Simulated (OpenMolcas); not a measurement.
# Run report: Cr⁴⁺, multiconfigurational calculation

System: Cr⁴⁺, among 8 point charges of −1.6 e at 1.93 Å, cube (Oh), whose field is part of the energies.
Method: state-averaged SS-CASPT2, IPEA shift 0.25, imaginary shift 0.1 hartree, closed shells 3s 3p correlated, active space 2 electrons in the shell 3d, basis ANO-RCC-VTZP, DKH2 scalar Hamiltonian, spin-orbit coupling by RASSI with atomic mean-field integrals (OpenMolcas).

**The input**
```
&GATEWAY
Coord
1

Cr 0.0 0.0 0.0
Basis=ANO-RCC-VTZP
Group=XYZ
NoMove
AngMom=0.0 0.0 0.0
AMFI
XField
4 Angstrom 0
1.114286 1.114286 1.114286 -1.600000
1.114286 1.114286 -1.114286 -1.600000
1.114286 -1.114286 1.114286 -1.600000
1.114286 -1.114286 -1.114286 -1.600000
&SEWARD
&RASSCF
FileOrb=start.orb
Symmetry=1
Spin=3
nActEl=2 0 0
Inactive=3 6
Ras2=5 0
CIRoot=10 10 1
SDav=10
CIMx=300
Iter=120 100
PrWF=0.3
OrbListing=Nothing
MaxOrb=0
>>> COPY $Project.JobIph JOB001
&RASSCF
FileOrb=start.orb
Symmetry=1
Spin=1
nActEl=2 0 0
Inactive=3 6
Ras2=5 0
CIRoot=15 15 1
SDav=15
CIMx=300
Iter=120 100
PrWF=0.3
OrbListing=Nothing
MaxOrb=0
>>> COPY $Project.JobIph JOB002
&RASSI
NrOfJobIphs=2 10 15
1 2 3 4 5 6 7 8 9 10
1 2 3 4 5 6 7 8 9 10 11 12 13 14 15
IphNames
JOB001
JOB002
EJob
SpinOrbit
DIPRint=1.0
SOCoupling=1000.0
Subsets=2
Property=9
'ANGMOM' 1 'ANGMOM' 2 'ANGMOM' 3 'MLTPL  1' 1 'MLTPL  1' 2 'MLTPL  1' 3
'AMFI' 1 'AMFI' 2 'AMFI' 3
SOProperty=3
'ANGMOM' 1 'ANGMOM' 2 'ANGMOM' 3
>>> COPY JOB001 $Project.JobIph
&CASPT2
Multistate=10 1 2 3 4 5 6 7 8 9 10
NoMult
Frozen=2 3
IPEA=0.25
Imaginary=0.1
MaxIter=60
WThr=0.0 0.3 0.05
PrWF=0.5
NoMix
>>> COPY JOB002 $Project.JobIph
&CASPT2
Multistate=15 1 2 3 4 5 6 7 8 9 10 11 12 13 14 15
NoMult
Frozen=2 3
IPEA=0.25
Imaginary=0.1
MaxIter=60
WThr=0.0 0.3 0.05
PrWF=0.5
NoMix
```

The file start.orb holds starting orbitals from an earlier step. A driver script formed the levels outside the program, from RASSI's spin-orbit matrix and the CASPT2 energies (for multi-state variants, the effective Hamiltonian), averaged over the components of each term or state. The log and the time are those of the CASPT2 step.

Hardware: 1 thread of Arm Neoverse V1, 24 GiB of memory available, shared host.

Command:
```bash
OMP_NUM_THREADS=1 MOLCAS_MEM=1689 MOLCAS_PROJECT=a pymolcas a.inp > a.log  # once for each step of the input, in one work folder
```

**Log (extracts)**
```
--- CASPT2 ---
Orbital specifications:
      -----------------------

      Symmetry species                           1   2
                                                ag  au
      Frozen orbitals                            2   3
      Inactive orbitals                          1   3
      Active orbitals                            5   0
      Secondary orbitals                        22  23
      Deleted orbitals                           0   0
      Number of basis functions                 30  29
Type of calculation                        SS-CASPT2
      Fock operator                              state-specific
      IPEA shift                                 0.25
      Real shift                                 0.00
      Imaginary shift                            0.10
      The input orbitals will be transformed to quasi-canonical
Reference energy:       -1060.0597464879
      E2 (Non-variational):      -0.2984214952
      Shift correction:          -0.0000605152
      E2 (Variational):          -0.2984820104
      Total energy:           -1060.3582284983
      Residual norm:              0.0000000565
      Reference weight:           0.96226
      Contributions to the CASPT2 correlation energy
      Active & Virtual Only:         -0.0053771669
      One Inactive Excited:          -0.1091235565
      Two Inactive Excited:          -0.1839207718
Reference energy:       -1060.0478397045
      E2 (Non-variational):      -0.3012798781
      Shift correction:          -0.0000631257
      E2 (Variational):          -0.3013430038
      Total energy:           -1060.3491827083
      Residual norm:              0.0000002276
      Reference weight:           0.96140
      Contributions to the CASPT2 correlation energy
      Active & Virtual Only:         -0.0056659946
      One Inactive Excited:          -0.1108273496
      Two Inactive Excited:          -0.1847865339
::    CASPT2 Root  1     Total energy:  -1060.35822850
::    CASPT2 Root  2     Total energy:  -1060.34918271
::    CASPT2 Root  3     Total energy:  -1060.34833917
::    CASPT2 Root  4     Total energy:  -1060.34780601
::    CASPT2 Root  5     Total energy:  -1060.33814733
::    CASPT2 Root  6     Total energy:  -1060.34008275
::    CASPT2 Root  7     Total energy:  -1060.33854915
::    CASPT2 Root  8     Total energy:  -1060.27427301
::    CASPT2 Root  9     Total energy:  -1060.27378008
::    CASPT2 Root 10     Total energy:  -1060.27403229
--- CASPT2 ---
Orbital specifications:
      -----------------------

      Symmetry species                           1   2
                                                ag  au
      Frozen orbitals                            2   3
      Inactive orbitals                          1   3
      Active orbitals                            5   0
      Secondary orbitals                        22  23
      Deleted orbitals                           0   0
      Number of basis functions                 30  29
Type of calculation                        SS-CASPT2
      Fock operator                              state-specific
      IPEA shift                                 0.25
      Real shift                                 0.00
      Imaginary shift                            0.10
      The input orbitals will be transformed to quasi-canonical
Reference energy:       -1059.9806320673
      E2 (Non-variational):      -0.3143379327
      Shift correction:          -0.0000726166
      E2 (Variational):          -0.3144105493
      Total energy:           -1060.2950426166
      Residual norm:              0.0000003978
      Reference weight:           0.95848
      Contributions to the CASPT2 correlation energy
      Active & Virtual Only:         -0.0134409869
      One Inactive Excited:          -0.1087823827
      Two Inactive Excited:          -0.1921145631
Reference energy:       -1059.9806320673
      E2 (Non-variational):      -0.3144559134
      Shift correction:          -0.0000726980
      E2 (Variational):          -0.3145286114
      Total energy:           -1060.2951606787
      Residual norm:              0.0000003974
      Reference weight:           0.95845
      Contributions to the CASPT2 correlation energy
      Active & Virtual Only:         -0.0134409791
      One Inactive Excited:          -0.1087837724
      Two Inactive Excited:          -0.1922311619
::    CASPT2 Root  1     Total energy:  -1060.29504262
::    CASPT2 Root  2     Total energy:  -1060.29516068
::    CASPT2 Root  3     Total energy:  -1060.28757130
::    CASPT2 Root  4     Total energy:  -1060.28760908
::    CASPT2 Root  5     Total energy:  -1060.28710063
::    CASPT2 Root  6     Total energy:  -1060.25408327
::    CASPT2 Root  7     Total energy:  -1060.24904234
::    CASPT2 Root  8     Total energy:  -1060.25006553
::    CASPT2 Root  9     Total energy:  -1060.25066063
::    CASPT2 Root 10     Total energy:  -1060.24351441
::    CASPT2 Root 11     Total energy:  -1060.24347417
::    CASPT2 Root 12     Total energy:  -1060.24124722
::    CASPT2 Root 13     Total energy:  -1060.24107498
::    CASPT2 Root 14     Total energy:  -1060.24086566
::    CASPT2 Root 15     Total energy:  -1060.10998445
```

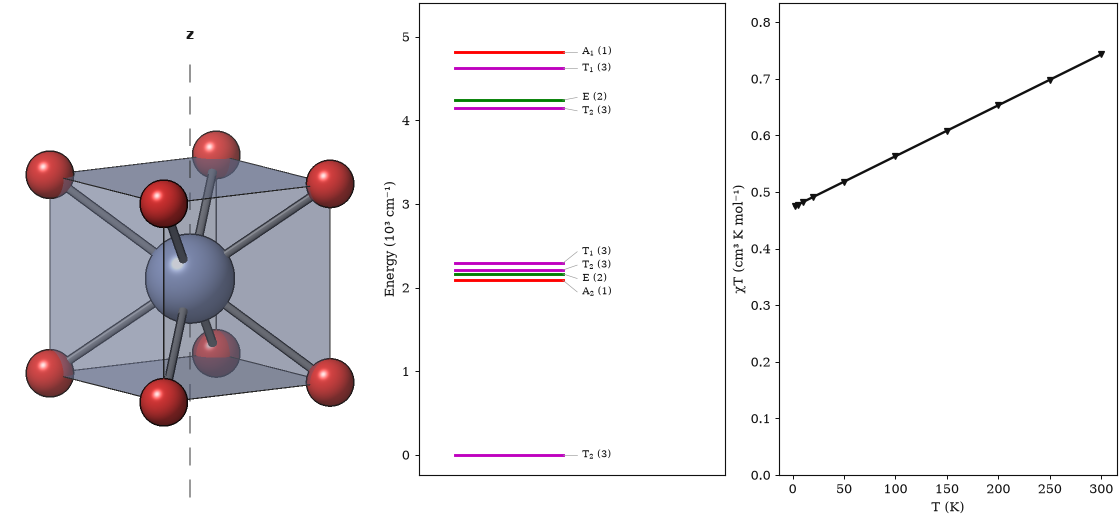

Figure 1. Cr⁴⁺ (3d²) among 8 point charges of −1.6 e at 1.93 Å, arranged as: cube (Oh), with its levels and susceptibility. Labels give the representation in O, Td, D4 or D3 as the site allows (double group for half-integer spin) where it could be assigned and, in brackets, the degeneracy; spin-free states, where drawn, share the zero of the spin-orbit levels. Powder susceptibility by Van Vleck's formula. The ground level is T₂, 3-fold degenerate, 100 % from states of spin multiplicity 3. The next level lies at 2,090 cm⁻¹ (A₂). χT is 0.475 cm³ K mol⁻¹ at 2 K and 0.743 at 300 K, an effective moment of 2.44 μB.

**Key numbers**

- outcome: converged; degenerate states are split by up to 425 cm⁻¹
- energy of the lowest spin-free term: −1060.35823 hartree
- energy of the lowest spin-orbit level: −1060.35871 hartree
- CASPT2 correlation energy: −0.2985 hartree
- largest spread among components of a term: 424.8 cm⁻¹
- lowest reference weight: 0.952
- wall time: 3.2 s

**Notes**

The components of ³T1, which symmetry makes degenerate, are split by 425 cm⁻¹ in CASPT2, and those of 5 more by over 50 cm⁻¹. This is an artefact; the levels of such states rest on averages and are uncertain by about as much. Limits: point charges lack covalency, field too small at true ligand charges.
